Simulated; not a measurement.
## Single-point calculation, with input and output: SiO2

System: SiO2 (P4₂/mnm, 6 atoms in the cell).
Method: DFT r2SCAN, scalar-relativistic, plane waves, PAW, no spin polarisation.

The structure derives from an entry of the Crystallography Open Database. It belongs to a series of runs on one base structure; here: bands on a fine mesh, Fermi surface. Figures and captions count atoms from 1; the log counts them from 0 in places.

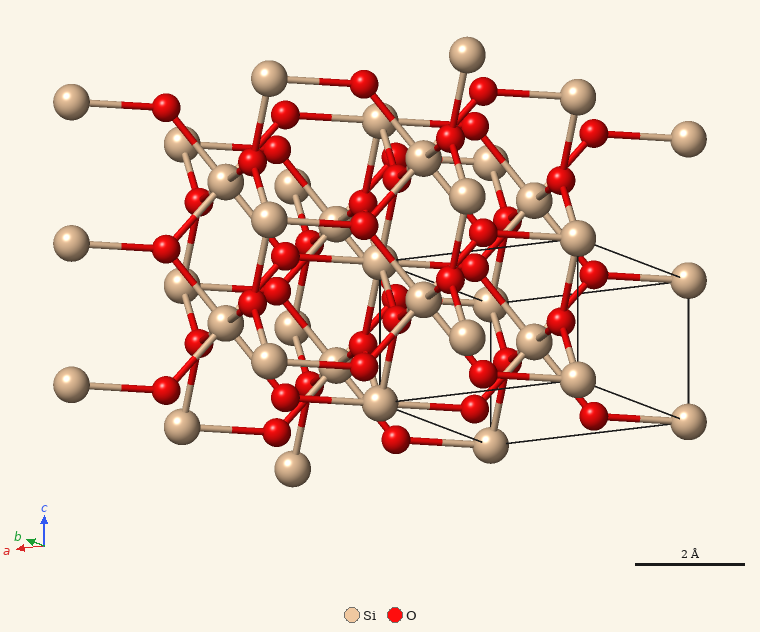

Fig. 1: The input geometry (ball-and-stick view of the cell of the calculation, repeated 2 × 2 × 2, seen at an oblique angle).

Input file:
```yaml
crystal:
  lattice:
    - [4.1801000291, 0.0, 0.0]
    - [0.0, 4.1801000291, 0.0]
    - [0.0, 0.0, 2.6678000185]
  atoms:
    - { symbol: Si, position: [0.0, 0.0, 0.0] }
    - { symbol: Si, position: [0.5, 0.5, 0.5] }
    - { symbol: O, position: [0.3067, 0.3067, 0.0] }
    - { symbol: O, position: [0.1933, 0.8067, 0.5] }
    - { symbol: O, position: [0.6933, 0.6933, 0.0] }
    - { symbol: O, position: [0.8067, 0.1933, 0.5] }
basis:
  ecutwfc: 500
  ecutrho_ratio: 4
kpoints:
  mp_grid: { grid: [8, 8, 10] }
hamiltonian:
  xc: r2scan
scf:
  occupations: { method: gaussian, width: 0.05 }
output:
  forces: true
  stress: true
  eigenvalues: true
  eigenstates:
    nscf_kmesh: { grid: [12, 12, 16] }
    de_dk: true
    e_range: [-2.5, 9.084886785129]
  write_density: true
  write_potential: true
  elf: true
  volumetric_format: npy
```

Hardware: 8 threads of Intel Xeon @ 2.50GHz (Skylake/Cascade Lake), 189 GiB of memory available, shared host.

Launch command:
```bash
dft run input.yaml --threads 8 --pin off --max-ram 15360MiB --backend cpu --events-out ev --progress --plain --runs-dir out
```

The program's output:
```
Engine: dft, x86_64-unknown-linux-gnu
Pseudopotentials: kind: paw
Pseudopotential: Si, paw, valence charge 4, recommended cutoff 500 eV (meta_gga), Si.paw
Pseudopotential: O, paw, valence charge 6, recommended cutoff 500 eV (meta_gga), O.paw
Functional definition: r2SCAN
  parameter k0 = 0.174
  parameter k1 = 0.065
  parameter a1 = 4.9479
  exchange = r2scan_x(k0 = k0, k1 = k1, a1 = a1)
  correlation = r2scan_c
Crystal: 6 atoms, lattice volume = 46.615 Å³
Basis set: ecut = 500 eV, 1169 PW (Γ), exchange–correlation on 128×128×80 points (64 copies of the dense FFT grid, shifted against one another)
Bands: 22, of which v1, the nominal top of the filled ones, is band 16 counted from 1 (15 counted from 0)
Symmetry: 16 space group operations
Space group: P42/mnm (ITA 136), of the structure as read, at distance tolerance 3.6e-5 Å
k-points: 90 of 640
Non-local potential: Si, projectors of the file, l = 0: 2, l = 1: 2, l = 2: 2
Non-local potential: O, projectors of the file, l = 0: 2, l = 1: 2, l = 2: 1
PAW form: soft (Blöchl's): semilocal exchange-correlation on the pseudo side does not see the compensation charge
PAW frozen core: Si, regenerated for the run's functional (the file was generated under x = pbe(κ = 0.804, μ = 0.2195149727645171), c = pbe(β = 0.06672455060314922))
PAW frozen core: O, regenerated for the run's functional (the file was generated under x = pbe(κ = 0.804, μ = 0.2195149727645171), c = pbe(β = 0.06672455060314922))
PAW one-centre angular grid: Si, 302 points (default); XC on 160 Gauss nodes
PAW one-centre angular grid: O, 302 points (default); XC on 160 Gauss nodes
Initial density: superposition of atomic densities (neutral atoms: chi_scale 0, normalization atom), corrected by the library's trained network
Initial wavefunctions: pseudopotential atomic-orbital guess
Functional: x = r2scan, c = r2scan; τ floored in thin density (d = 2e-4 eV/Å³)
SCF iter   1: F=—  HF=-3559.036103 eV  |F-HF|=—  |Δ(HF+E_count)|=         —  Δρ=1.18e-2  dr2=5.87e-2  dr2_τ=5.28e-1  ethr=1.77e-3  ⟨swp⟩=6.1  Hψ=10970  notcnv=0
preconditioner: auto → none  [insulator: Δε(μ)=6.527 eV  Ē_g=20.228 eV  σ=0.050 eV  W_gap=1.00  n_scr=10 (ndim 8)  ℏωp=30.8 eV  f_vac=0.000  D(μ)=0.00/eV (n_scr^D=0)  ε∞_Penn≈3.3]
SCF iter   2: F=—  HF=-3559.334525 eV  |F-HF|=—  |Δ(HF+E_count)|=   2.98e-1  Δρ=6.41e-3  dr2=7.22e-3  dr2_τ=1.53e-3  ethr=1.83e-4  ⟨swp⟩=3.0  Hψ=4825  notcnv=0  defer=155
SCF iter   3: F=—  HF=-3559.335363 eV  |F-HF|=—  |Δ(HF+E_count)|=   8.38e-4  Δρ=1.92e-3  dr2=6.47e-4  dr2_τ=1.10e-4  ethr=2.26e-5  ⟨swp⟩=3.0  Hψ=3229  notcnv=0  defer=155
SCF iter   4: F=—  HF=-3559.335417 eV  |F-HF|=—  |Δ(HF+E_count)|=   5.36e-5  Δρ=2.11e-4  dr2=1.11e-5  dr2_τ=1.36e-6  ethr=2.02e-6  ⟨swp⟩=2.5  Hψ=3247  notcnv=0  defer=155
SCF iter   5: F=—  HF=-3559.335417 eV  |F-HF|=—  |Δ(HF+E_count)|=   1.24e-8  Δρ=7.99e-5  dr2=2.45e-6  dr2_τ=1.30e-7  ethr=3.46e-8  ⟨swp⟩=2.0  Hψ=3126  notcnv=0  defer=155
SCF iter   6: F=—  HF=-3559.335417 eV  |F-HF|=—  |Δ(HF+E_count)|=   4.88e-7  Δρ=2.12e-5  dr2=1.62e-7  dr2_τ=4.51e-9  ethr=7.67e-9  ⟨swp⟩=2.6  Hψ=3368  notcnv=0  defer=155
SCF iter   7: F=—  HF=-3559.335417 eV  |F-HF|=—  |Δ(HF+E_count)|=   3.51e-9  Δρ=1.52e-6  dr2=7.24e-10  dr2_τ=5.56e-11  ethr=5.08e-10  ⟨swp⟩=2.0  Hψ=2974  notcnv=0  defer=155
SCF iter   8: F=—  HF=-3559.335417 eV  |F-HF|=—  |Δ(HF+E_count)|=  2.66e-10  Δρ=4.35e-7  dr2=6.28e-11  dr2_τ=3.31e-12  ethr=2.26e-12  ⟨swp⟩=2.0  Hψ=3232  notcnv=0  defer=155
SCF iter   9: F=-3559.335417 eV  HF=-3559.335417 eV  |F-HF|=9.09e-13  |Δ(HF+E_count)|=  7.28e-12  Δρ=7.35e-8  dr2=1.78e-12  dr2_τ=7.51e-14  ethr=1.00e-12  ⟨swp⟩=11.5  Hψ=11027  notcnv=0
SCF 1 converged in 9 iterations: F = -3559.335417 eV  dr2 = 1.78e-12
  greatest PAW one-centre occupation: 0.869 electrons in one spin orbital (limit 2), on the O atom at site 4 (counted from 0), in its partial waves of l = 0
NSCF: frozen V_eff on 252 k-points
SCF converged after 9 iterations
Free energy (F): -3559.335417 eV
Harris-Foulkes:  -3559.335417 eV  (|F-HF|=9.09e-13)
Internal energy: -3559.335417 eV  (E = F + TS)
E sigma→0 (E₀):  -3559.335417 eV
Fermi energy:    13.447628 eV
--- Per-component energies (eV) ---
  E_band       = 43.548376
  E_kinetic    = 820.720797
  E_local      = -1223.805137  (includes V_loc(G=0)·N_el)
  E_nonlocal   = 231.863201
  E_hartree    = 437.656723
  E_xc         = -404.185994
  E_vxc        = -533.894065  (∫ρ·V_xc dr)
  E_paw        = -1683.162179  (= ΣΔE_a)
  E_vpaw       = -158.558404  (= ΣTr[D̂ρ^β])
  E_aug_tail   = 0.004609  (compensation charges beyond the density's cutoff)
  E_vtau       = 31.903973  (kinetic-family band-sum trace: ∫τ·v_τ [+ j·A + Jᵃ·Aᵃ] dr)
  E_ewald      = -1738.146807
  E_core_change = -0.280630  (= ΣΔE_core)
  E_smearing   = -0.000000  (= −TS)
  E_closure    = 0.000000  (closes the sum)
  Σ components = -3559.335417   (vs F -3559.335417, Δ=0.00e0)
--- Forces (eV/Å), atoms counted from 1 ---
  atom   1  Si     0.00000000     0.00000000     0.00000000
  atom   2  Si     0.00000000    -0.00000000     0.00000000
  atom   3  O     -0.10317542    -0.10317542     0.00000000
  atom   4  O      0.10317542    -0.10317542     0.00000000
  atom   5  O      0.10317542     0.10317542     0.00000000
  atom   6  O     -0.10317542     0.10317542     0.00000000
  max |Σ_I F_I| component: 5.55e-17 eV/Å
--- Stress (GPa, compression-positive) ---
        1.507748       0.000000       0.000000
        0.000000       1.507748       0.000000
        0.000000       0.000000       0.786738
  P = ⅓ Tr σ = 1.2674 GPa (12.674 kbar)
--- Band table (eV; the first three rows and the last of 90) ---
  k-point 0: bands = ["-13.3824", "-9.7791", "-9.7791", "-9.5494", "-0.8364", "3.6850", "3.6850", "3.8413", "4.6903", "4.9763", "6.9800", "6.9800", "7.6214", "9.2852", "9.2852", "10.1552", "16.7401", "17.8073", "19.6922", "19.6922", "22.3008", "23.0798"]
  k-point 1: bands = ["-13.2485", "-9.7123", "-9.7123", "-9.5371", "-0.7794", "3.7993", "3.7993", "3.9897", "4.3165", "4.7917", "6.5250", "6.5250", "7.1351", "9.1854", "9.1854", "10.0326", "17.2481", "18.5499", "20.2996", "20.2996", "21.7446", "23.6946"]
  k-point 2: bands = ["-12.8585", "-9.5426", "-9.5299", "-9.5299", "-0.6388", "3.5831", "4.1275", "4.1288", "4.1288", "4.4261", "5.4729", "5.4729", "6.1605", "8.8708", "8.8708", "9.6496", "18.2805", "20.2688", "21.2993", "21.7576", "21.7576", "24.5930"]
  k-point 89: bands = ["-10.3972", "-10.3972", "-9.2136", "-9.2136", "-0.7022", "-0.7022", "1.9014", "1.9014", "5.5542", "5.5542", "5.6816", "5.6816", "8.3613", "8.3613", "8.5565", "8.5565", "18.4356", "18.4356", "22.1784", "22.1784", "23.0454", "23.0454"]
--- Fermi surface from the table of eigenstates not read: on its mesh, or on one of the eight of every second point, the electrons fill whole bands (an insulator's do; a metal wants a denser output.eigenstates.nscf_kmesh) ---
```

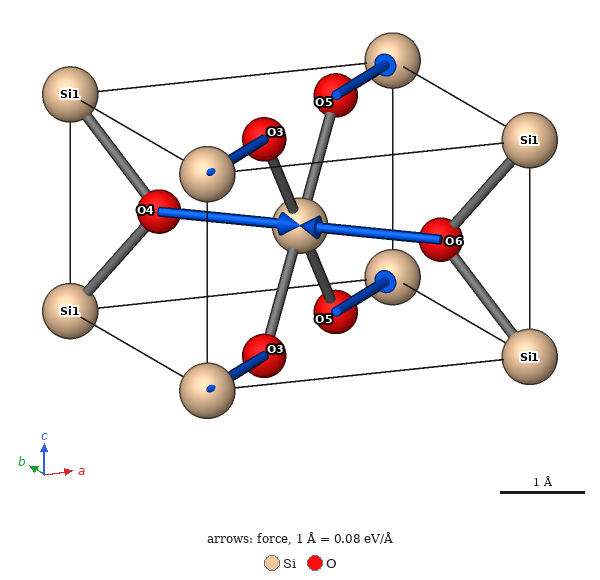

Fig. 2: Forces on the atoms as blue arrows (ball-and-stick view of the cell of the calculation, seen slightly off an axis; atoms are numbered from 1 in the order of the input). The largest act on all 4 O atoms (0.15 eV/Å). The geometry is not a stationary point of this energy.

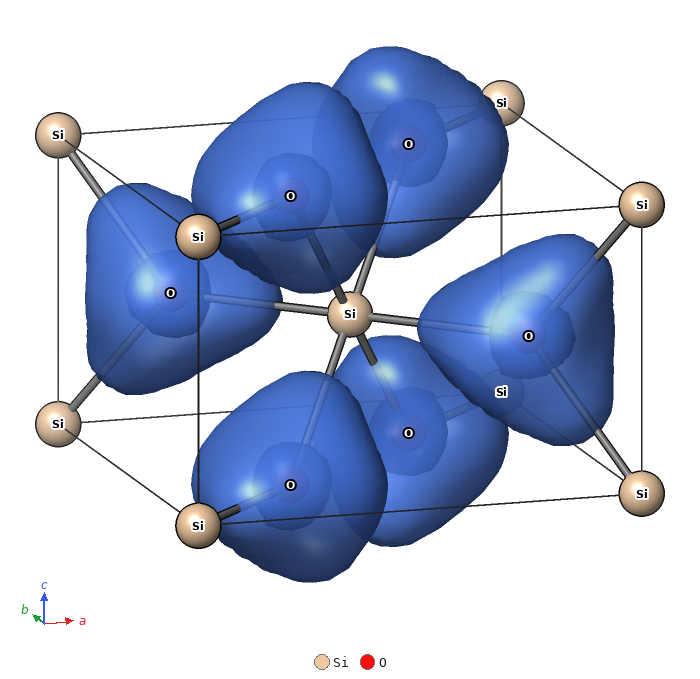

Fig. 3: Isosurface of the ELF at 0.7 (blue), seen slightly off an axis. Only the valence region is drawn (cores and ρ < 0.01 e/Å³ removed). Sticks mark near contacts. The outline is the cell set on symmetry axes. Values along the shortest contacts: Si–O (1.81 Å): the ELF peaks at about 0.90 between the atoms (a shared but strongly polarised pair). Core electrons are frozen (PAW), so the fields are smoothed inside the atomic spheres.

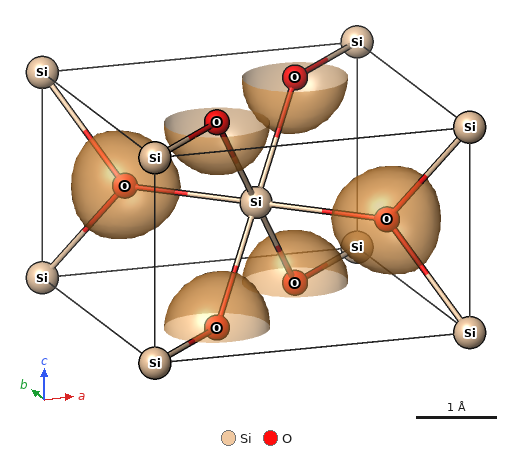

Fig. 4: Isosurface of the valence electron density at 1.5 e/Å³ (orange), seen slightly off an axis. Sticks mark near contacts. The outline is the cell set on symmetry axes. At this value the density breaks into separate islands; it holds about 50 % of the electrons treated as valence. It is pinched off along the Si–O (1.76 Å) and Si–O (1.81 Å) contacts. On the grid the lowest density along these lines, outside the cores, is 0.7 e/Å³ (Si–O, 1.76 Å) and 0.57 e/Å³ (Si–O, 1.81 Å).

Key numbers:

```tsv
quantity	value
outcome	converged
space group (tolerance 0.01 Å)	P4₂/mnm (136)
electrons treated	32
free energy	−3559.3354 eV
Fermi energy	13.448 eV
gap on the k-point mesh	6.58 eV
pressure	1.27 GPa
largest force (length of the vector)	0.146 eV/Å
wall time	11 s (CPU time 66 s)
peak memory	0.58 GiB
```
